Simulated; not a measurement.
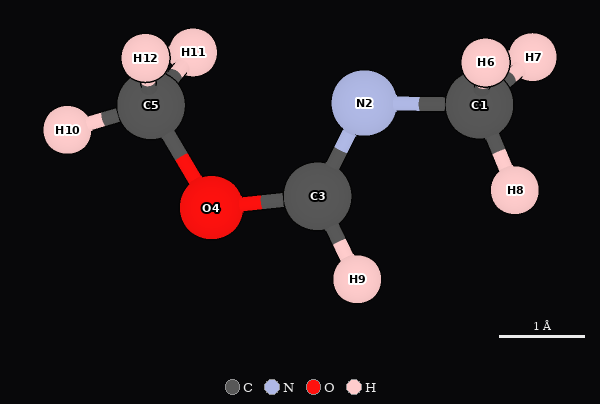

Figure 1. The structure as given in the input (ball-and-stick view, seen at a tilt; atoms are numbered from 1 in the order of the input). Bond lengths as drawn: C–H 1.09 to 1.10 Å, C–N 1.26 to 1.44 Å and C–O 1.33 to 1.42 Å.

# Molecular dynamics, with input and output: C$_{3}$H$_{7}$NO (part 1 of 3)

System: C$_{3}$H$_{7}$NO.
Method: UKS BLYP/def2-SVP.

The geometry comes from this level: PBE0-D4/def2-TZVP. Figures and captions count atoms from 1; the log counts them from 0 in places.

Input
```yaml
crystal:
  periodic: [false, false, false]
  atoms:
    - {symbol: C, position_ang: [-0.192071, 1.809765, 0.905647]}
    - {symbol: N, position_ang: [-0.273641, 0.529863, 0.253662]}
    - {symbol: C, position_ang: [0.802585, -0.074072, 0.022234]}
    - {symbol: O, position_ang: [0.878899, -1.264699, -0.573686]}
    - {symbol: C, position_ang: [-0.361405, -1.843585, -0.951146]}
    - {symbol: H, position_ang: [-0.759929, 1.784341, 1.839725]}
    - {symbol: H, position_ang: [-0.652843, 2.574722, 0.274650]}
    - {symbol: H, position_ang: [0.836263, 2.125259, 1.135302]}
    - {symbol: H, position_ang: [1.803883, 0.291324, 0.275057]}
    - {symbol: H, position_ang: [-0.116583, -2.796490, -1.416185]}
    - {symbol: H, position_ang: [-0.890156, -1.196993, -1.654304]}
    - {symbol: H, position_ang: [-0.997901, -1.994535, -0.076957]}
basis:
  gaussian: {orbitals: def2-SVP}
magnetization: {spin_polarized: true, initial_magnetization: 0}
hamiltonian: {xc: {name: BLYP}}
md: {timestep: 1 fs, n_steps: 50, ensemble: nvt_nose_hoover, temperature: 700, initial_velocities: maxwell_boltzmann, seed: 506}
```

Run on 4 threads of Arm Neoverse V1, 23 GiB of memory available, shared host.

Command:
```bash
dft run in.yaml --threads 4 --pin off --events-out ev --progress --plain --max-ram 10444MiB
```

The program's output
```
Functional definition: BLYP
  name "BLYP"
  cite "Becke, Phys. Rev. A 38, 3098 (1988) doi:10.1103/PhysRevA.38.3098"
  cite "Lee, Yang & Parr, Phys. Rev. B 37, 785 (1988) doi:10.1103/PhysRevB.37.785"
  parameter beta = 0.0042
  parameter a = 0.04918
  parameter b = 0.132
  parameter c = 0.2533
  parameter d = 0.349
  exchange = b88_x(beta = beta)
  correlation = lyp_c(a = a, b = b, c = c, d = d)
1195 factors; their error is unknown
mean field evaluation 1: about -6743.0675 eV, gradient 4.7e1 eV
mean field evaluation 2: about -6718.3806 eV, gradient 8.3e1 eV
mean field evaluation 4: about -6753.6287 eV, gradient 7.9e0 eV
mean field evaluation 8: about -6753.8061 eV, gradient 2.3e-1 eV
mean field evaluation 16: about -6753.8063 eV, gradient 2.9e-5 eV
mean field -6753.80629897 eV, -248.1978035929 hartree, gradient 2.9e-5 eV, S^2 0.000000; 0 other end points of the search recorded, 0 dependent functions left out
the calculation of the forces begins
reference -6753.80660337 eV, -248.1978147792 hartree; 20, 20 occupied and 85, 85 virtual orbitals, 1195 factors
md step     0: t =     0.00 fs  T =   700.0 K  F+E_penalty+E_count = -6753.80629897 eV  E_kin = 0.904820 eV  conserved = -6752.90147898 eV  (30 SCF iters)
these checks for a lower state are left out or cut short: starts, cluster_reference, orbital_swaps, neighbouring_geometries, increment
1195 factors; their error is unknown
mean field -6753.74459488 eV, -248.1955360092 hartree, gradient 2.4e-5 eV, S^2 0.000000; 0 other end points of the search recorded, 0 dependent functions left out
the calculation of the forces begins
reference -6753.74489949 eV, -248.1955472037 hartree; 20, 20 occupied and 85, 85 virtual orbitals, 1195 factors
md step     1: t =     1.00 fs  T =   655.1 K  F+E_penalty+E_count = -6753.74459488 eV  E_kin = 0.846737 eV  conserved = -6752.89785879 eV  (31 SCF iters)
[... from here on the SCF iterations and repeated set-up lines of each step are left out, up to the last step ...]
md step     2: t =     2.00 fs  T =   535.3 K  F+E_penalty+E_count = -6753.58404810 eV  E_kin = 0.691883 eV  conserved = -6752.89217949 eV  (32 SCF iters)
md step     3: t =     3.00 fs  T =   402.2 K  F+E_penalty+E_count = -6753.40880428 eV  E_kin = 0.519853 eV  conserved = -6752.88900300 eV  (33 SCF iters)
md step     4: t =     4.00 fs  T =   297.0 K  F+E_penalty+E_count = -6753.27132748 eV  E_kin = 0.383939 eV  conserved = -6752.88750571 eV  (33 SCF iters)
md step     5: t =     5.00 fs  T =   238.4 K  F+E_penalty+E_count = -6753.19532284 eV  E_kin = 0.308218 eV  conserved = -6752.88731136 eV  (33 SCF iters)
md step     6: t =     6.00 fs  T =   227.0 K  F+E_penalty+E_count = -6753.18209779 eV  E_kin = 0.293460 eV  conserved = -6752.88896242 eV  (34 SCF iters)
md step     7: t =     7.00 fs  T =   246.8 K  F+E_penalty+E_count = -6753.20882240 eV  E_kin = 0.318962 eV  conserved = -6752.89034668 eV  (33 SCF iters)
md step     8: t =     8.00 fs  T =   287.9 K  F+E_penalty+E_count = -6753.26030914 eV  E_kin = 0.372201 eV  conserved = -6752.88882188 eV  (33 SCF iters)
md step     9: t =     9.00 fs  T =   364.5 K  F+E_penalty+E_count = -6753.35862605 eV  E_kin = 0.471204 eV  conserved = -6752.88846364 eV  (34 SCF iters)
md step    10: t =    10.00 fs  T =   474.0 K  F+E_penalty+E_count = -6753.50459179 eV  E_kin = 0.612749 eV  conserved = -6752.89335638 eV  (33 SCF iters)
md step    11: t =    11.00 fs  T =   566.8 K  F+E_penalty+E_count = -6753.62774282 eV  E_kin = 0.732670 eV  conserved = -6752.89721558 eV  (33 SCF iters)
md step    12: t =    12.00 fs  T =   598.5 K  F+E_penalty+E_count = -6753.66712809 eV  E_kin = 0.773677 eV  conserved = -6752.89632931 eV  (33 SCF iters)
md step    13: t =    13.00 fs  T =   570.1 K  F+E_penalty+E_count = -6753.62742572 eV  E_kin = 0.736964 eV  conserved = -6752.89410188 eV  (34 SCF iters)
md step    14: t =    14.00 fs  T =   504.4 K  F+E_penalty+E_count = -6753.53981919 eV  E_kin = 0.651929 eV  conserved = -6752.89225685 eV  (35 SCF iters)
md step    15: t =    15.00 fs  T =   424.6 K  F+E_penalty+E_count = -6753.43406996 eV  E_kin = 0.548882 eV  conserved = -6752.89021830 eV  (34 SCF iters)
md step    16: t =    16.00 fs  T =   354.3 K  F+E_penalty+E_count = -6753.34106464 eV  E_kin = 0.457943 eV  conserved = -6752.88874796 eV  (35 SCF iters)
md step    17: t =    17.00 fs  T =   308.4 K  F+E_penalty+E_count = -6753.28166392 eV  E_kin = 0.398635 eV  conserved = -6752.88920472 eV  (35 SCF iters)
md step    18: t =    18.00 fs  T =   283.3 K  F+E_penalty+E_count = -6753.25004573 eV  E_kin = 0.366222 eV  conserved = -6752.89053422 eV  (34 SCF iters)
md step    19: t =    19.00 fs  T =   269.3 K  F+E_penalty+E_count = -6753.23068037 eV  E_kin = 0.348075 eV  conserved = -6752.88985827 eV  (34 SCF iters)
md step    20: t =    20.00 fs  T =   274.7 K  F+E_penalty+E_count = -6753.23547560 eV  E_kin = 0.355013 eV  conserved = -6752.88829448 eV  (34 SCF iters)
md step    21: t =    21.00 fs  T =   311.6 K  F+E_penalty+E_count = -6753.28457505 eV  E_kin = 0.402723 eV  conserved = -6752.89035438 eV  (33 SCF iters)
md step    22: t =    22.00 fs  T =   359.8 K  F+E_penalty+E_count = -6753.34941651 eV  E_kin = 0.465100 eV  conserved = -6752.89363660 eV  (33 SCF iters)
md step    23: t =    23.00 fs  T =   386.2 K  F+E_penalty+E_count = -6753.38290106 eV  E_kin = 0.499232 eV  conserved = -6752.89394740 eV  (34 SCF iters)
md step    24: t =    24.00 fs  T =   382.2 K  F+E_penalty+E_count = -6753.37568166 eV  E_kin = 0.494005 eV  conserved = -6752.89298724 eV  (33 SCF iters)
md step    25: t =    25.00 fs  T =   356.3 K  F+E_penalty+E_count = -6753.34028869 eV  E_kin = 0.460560 eV  conserved = -6752.89207816 eV  (34 SCF iters)
md step    26: t =    26.00 fs  T =   320.7 K  F+E_penalty+E_count = -6753.29173698 eV  E_kin = 0.414510 eV  conserved = -6752.89057308 eV  (34 SCF iters)
md step    27: t =    27.00 fs  T =   291.9 K  F+E_penalty+E_count = -6753.25223927 eV  E_kin = 0.377300 eV  conserved = -6752.88923268 eV  (33 SCF iters)
md step    28: t =    28.00 fs  T =   283.5 K  F+E_penalty+E_count = -6753.24064593 eV  E_kin = 0.366451 eV  conserved = -6752.88942399 eV  (35 SCF iters)
md step    29: t =    29.00 fs  T =   295.5 K  F+E_penalty+E_count = -6753.25580548 eV  E_kin = 0.381921 eV  conserved = -6752.89010091 eV  (34 SCF iters)
md step    30: t =    30.00 fs  T =   324.9 K  F+E_penalty+E_count = -6753.29186154 eV  E_kin = 0.419951 eV  conserved = -6752.88923554 eV  (33 SCF iters)
md step    31: t =    31.00 fs  T =   379.4 K  F+E_penalty+E_count = -6753.36132290 eV  E_kin = 0.490466 eV  conserved = -6752.88949150 eV  (34 SCF iters)
md step    32: t =    32.00 fs  T =   451.4 K  F+E_penalty+E_count = -6753.45708947 eV  E_kin = 0.583500 eV  conserved = -6752.89382196 eV  (33 SCF iters)
md step    33: t =    33.00 fs  T =   500.2 K  F+E_penalty+E_count = -6753.52044133 eV  E_kin = 0.646568 eV  conserved = -6752.89598402 eV  (33 SCF iters)
md step    34: t =    34.00 fs  T =   504.8 K  F+E_penalty+E_count = -6753.52153237 eV  E_kin = 0.652523 eV  conserved = -6752.89314750 eV  (32 SCF iters)
md step    35: t =    35.00 fs  T =   486.0 K  F+E_penalty+E_count = -6753.49431409 eV  E_kin = 0.628249 eV  conserved = -6752.89224357 eV  (33 SCF iters)
md step    36: t =    36.00 fs  T =   453.2 K  F+E_penalty+E_count = -6753.45128577 eV  E_kin = 0.585757 eV  conserved = -6752.89368319 eV  (33 SCF iters)
md step    37: t =    37.00 fs  T =   395.6 K  F+E_penalty+E_count = -6753.37402568 eV  E_kin = 0.511337 eV  conserved = -6752.89267282 eV  (33 SCF iters)
md step    38: t =    38.00 fs  T =   322.0 K  F+E_penalty+E_count = -6753.27451192 eV  E_kin = 0.416199 eV  conserved = -6752.88988833 eV  (32 SCF iters)
md step    39: t =    39.00 fs  T =   259.6 K  F+E_penalty+E_count = -6753.19100315 eV  E_kin = 0.335510 eV  conserved = -6752.88840243 eV  (33 SCF iters)
md step    40: t =    40.00 fs  T =   226.3 K  F+E_penalty+E_count = -6753.14693107 eV  E_kin = 0.292568 eV  conserved = -6752.88842935 eV  (33 SCF iters)
md step    41: t =    41.00 fs  T =   227.6 K  F+E_penalty+E_count = -6753.14672554 eV  E_kin = 0.294164 eV  conserved = -6752.88775192 eV  (33 SCF iters)
md step    42: t =    42.00 fs  T =   272.6 K  F+E_penalty+E_count = -6753.20293230 eV  E_kin = 0.352420 eV  conserved = -6752.88698943 eV  (33 SCF iters)
md step    43: t =    43.00 fs  T =   364.5 K  F+E_penalty+E_count = -6753.32327771 eV  E_kin = 0.471117 eV  conserved = -6752.89033027 eV  (33 SCF iters)
md step    44: t =    44.00 fs  T =   467.6 K  F+E_penalty+E_count = -6753.45916636 eV  E_kin = 0.604397 eV  conserved = -6752.89520724 eV  (33 SCF iters)
md step    45: t =    45.00 fs  T =   536.0 K  F+E_penalty+E_count = -6753.54431666 eV  E_kin = 0.692793 eV  conserved = -6752.89474781 eV  (32 SCF iters)
md step    46: t =    46.00 fs  T =   568.8 K  F+E_penalty+E_count = -6753.58142367 eV  E_kin = 0.735210 eV  conserved = -6752.89254803 eV  (32 SCF iters)
md step    47: t =    47.00 fs  T =   581.9 K  F+E_penalty+E_count = -6753.59669489 eV  E_kin = 0.752104 eV  conserved = -6752.89420182 eV  (34 SCF iters)
md step    48: t =    48.00 fs  T =   561.6 K  F+E_penalty+E_count = -6753.56834157 eV  E_kin = 0.725891 eV  conserved = -6752.89535092 eV  (33 SCF iters)
md step    49: t =    49.00 fs  T =   496.2 K  F+E_penalty+E_count = -6753.47844412 eV  E_kin = 0.641393 eV  conserved = -6752.89303232 eV  (34 SCF iters)
these checks for a lower state are left out or cut short: starts, cluster_reference, orbital_swaps, neighbouring_geometries, increment
1195 factors; their error is unknown
mean field -6753.35579435 eV, -248.1812478535 hartree, gradient 6.1e-6 eV, S^2 0.000000; 0 other end points of the search recorded, 0 dependent functions left out
the calculation of the forces begins
reference -6753.35611455 eV, -248.1812596207 hartree; 20, 20 occupied and 85, 85 virtual orbitals, 1195 factors
1195 factors; their error is unknown
mean field evaluation 416: about -6753.1128 eV, gradient 9.0e0 eV
mean field -6753.35579435 eV, -248.1812478535 hartree, gradient 1.7e-5 eV, S^2 0.000000; 1 other end points of the search recorded, 0 dependent functions left out
the calculation of the forces begins
reference -6753.35611455 eV, -248.1812596207 hartree; 20, 20 occupied and 85, 85 virtual orbitals, 1195 factors
md step    50: t =    50.00 fs  T =   405.5 K  F+E_penalty+E_count = -6753.35579435 eV  E_kin = 0.524088 eV  conserved = -6752.89035323 eV  (35 SCF iters)
```

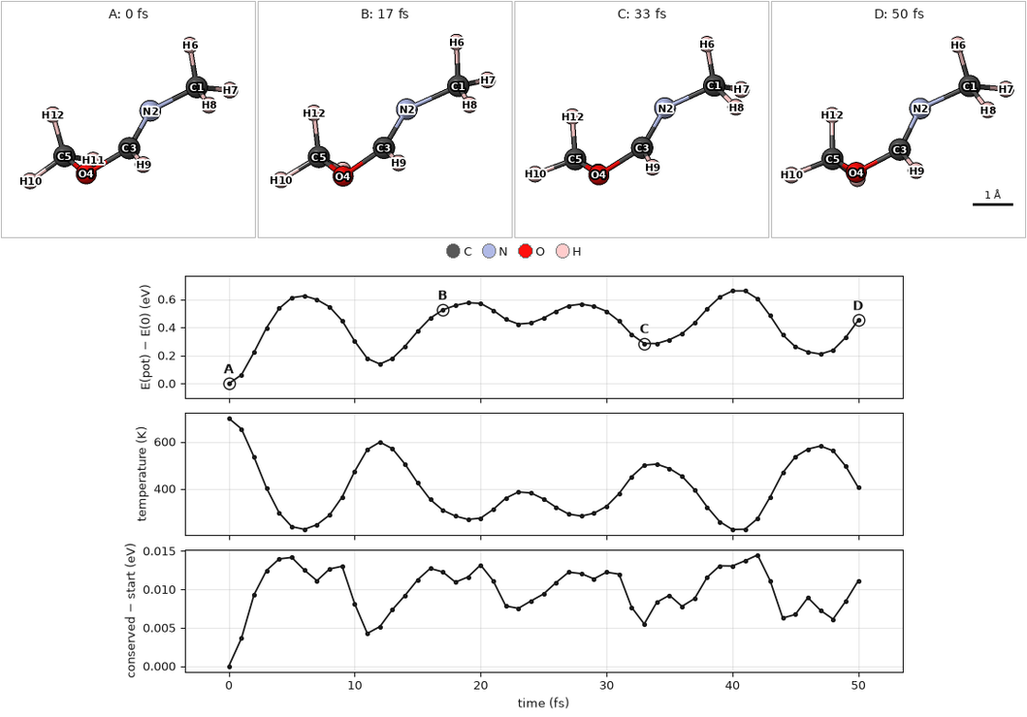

Figure 2. Frames of the molecular dynamics (ball-and-stick, seen at a tilt) above the curves, on which the letters mark them. The trajectory kept here has 51 frames over 50 fs. The temperature starts at 700 K, ranges from 226 to 700 K and averages 397 K over the second half. The potential energy ends 0.451 eV above its first value. The conserved quantity stays within 0.014 eV. After an unweighted best fit of the last frame on the first, the root-mean-square displacement is 0.24 Å, and H11 has moved furthest (0.44 Å).

```
Total energy: -6753.35611455 eV, -248.1812596207 hartree
Atom 0 at    -0.220827     1.870981     0.916002 Å, force     1.677738     0.412599     0.517180 eV/Å
Atom 1 at    -0.262462     0.523044     0.346790 Å, force     0.202978     0.364126    -0.696266 eV/Å
Atom 2 at     0.824386    -0.070205    -0.012885 Å, force    -0.354924     2.368817     1.129925 eV/Å
Atom 3 at     0.874576    -1.259818    -0.538927 Å, force    -0.756269    -2.295890    -1.274125 eV/Å
Atom 4 at    -0.383771    -1.917007    -1.038900 Å, force     0.584507     0.401180     0.079202 eV/Å
Atom 5 at    -0.599252     1.734735     1.999356 Å, force     0.097504     0.924611    -1.249738 eV/Å
Atom 6 at    -0.683474     2.716908     0.286234 Å, force    -0.485763    -1.243204     0.754921 eV/Å
Atom 7 at     0.865344     2.320335     0.958325 Å, force    -0.951772    -0.773846     0.340616 eV/Å
Atom 8 at     1.876776     0.347161     0.103591 Å, force    -0.551667    -0.114966     0.030017 eV/Å
Atom 9 at    -0.029306    -2.986359    -1.108325 Å, force    -0.615801     0.664570    -0.350516 eV/Å
Atom 10 at    -0.685960    -1.420261    -2.030534 Å, force     0.435826    -0.719368     0.890437 eV/Å
Atom 11 at    -1.258740    -1.808244    -0.336421 Å, force     0.717643     0.011374    -0.171651 eV/Å
Dipole moment:    -0.001637    -0.080669    -0.115128 e Å
```

Trajectory as extended XYZ (Å, eV, eV/Å), 38 of the 51 frames kept, from step=0 to step=50
```
12
Properties=species:S:1:pos:R:3:forces:R:3 step=0 time_fs=0.0 energy=-6753.80630 temperature=700.0
C    -0.1921    1.8098    0.9056   -0.0784  -0.1414  -0.0778
N    -0.2736    0.5299    0.2537   -1.1685   0.3607   0.1028
C     0.8026   -0.0741    0.0222    0.6823  -0.2110  -0.0597
O     0.8789   -1.2647   -0.5737    0.6016  -0.5258  -0.2253
C    -0.3614   -1.8436   -0.9511    0.0623  -0.1413  -0.0662
H    -0.7599    1.7843    1.8397   -0.3103   0.0707   0.5179
H    -0.6528    2.5747    0.2747   -0.2557   0.4743  -0.2811
H     0.8363    2.1253    1.1353    0.5217   0.2359   0.1549
H     1.8039    0.2913    0.2751    0.6213   0.1933   0.1404
H    -0.1166   -2.7965   -1.4162    0.0701  -0.5353  -0.2659
H    -0.8902   -1.1970   -1.6543   -0.3465   0.3067  -0.3592
H    -0.9979   -1.9945   -0.0770   -0.3997  -0.0868   0.4190
12
Properties=species:S:1:pos:R:3:forces:R:3 step=1 time_fs=1.0 energy=-6753.74460 temperature=655.1
C    -0.1919    1.8054    0.9049   -0.3696   0.0188   0.9380
N    -0.2707    0.5364    0.2588   -1.4436   0.2013   0.0949
C     0.7981   -0.0645    0.0335    0.7916  -1.4160  -0.7432
O     0.8797   -1.2698   -0.5808    0.4759   0.0452   0.1265
C    -0.3582   -1.8470   -0.9577   -0.4867  -0.4770   0.6710
H    -0.7806    1.7632    1.8678    0.3054   0.3175  -0.4431
H    -0.6170    2.5503    0.2488   -0.7810   0.8216  -0.4061
H     0.8293    2.1761    1.0937    0.5356  -0.0472   0.3813
H     1.7943    0.2766    0.2706    1.0903   0.4316   0.3148
H    -0.1260   -2.8280   -1.3955    0.0064  -0.1297  -0.2309
H    -0.8948   -1.1909   -1.6467   -0.2995   0.1992  -0.4744
H    -1.0238   -1.9905   -0.0667    0.1753   0.0347  -0.2288
12
Properties=species:S:1:pos:R:3:forces:R:3 step=3 time_fs=3.0 energy=-6753.40880 temperature=402.2
C    -0.1924    1.7971    0.9062   -0.4429   1.4451   1.4280
N    -0.2680    0.5497    0.2692   -1.5853  -0.3298   0.0291
C     0.7912   -0.0493    0.0538    1.7192  -2.8123  -1.5549
O     0.8822   -1.2796   -0.5947    0.2235   0.8466   0.6592
C    -0.3533   -1.8553   -0.9688   -1.3638  -0.7882   1.1660
H    -0.8090    1.7322    1.9047    0.9341   0.6997  -1.4213
H    -0.5708    2.5256    0.1865   -1.1853   0.6554   0.0528
H     0.8289    2.2731    1.0231    0.0315  -0.7640   0.6888
H     1.8073    0.2605    0.2713    0.8353   0.4599   0.3488
H    -0.1452   -2.8902   -1.3603   -0.0971   0.7354  -0.1393
H    -0.9113   -1.1751   -1.6450    0.0400  -0.2877  -0.3478
H    -1.0664   -1.9806   -0.0571    0.8909   0.1399  -0.9094
```

The run behind this (12 atoms in its input) took 77 s of wall time on 4 threads of Arm Neoverse V1. The machine was shared with other jobs. The program was a development build.
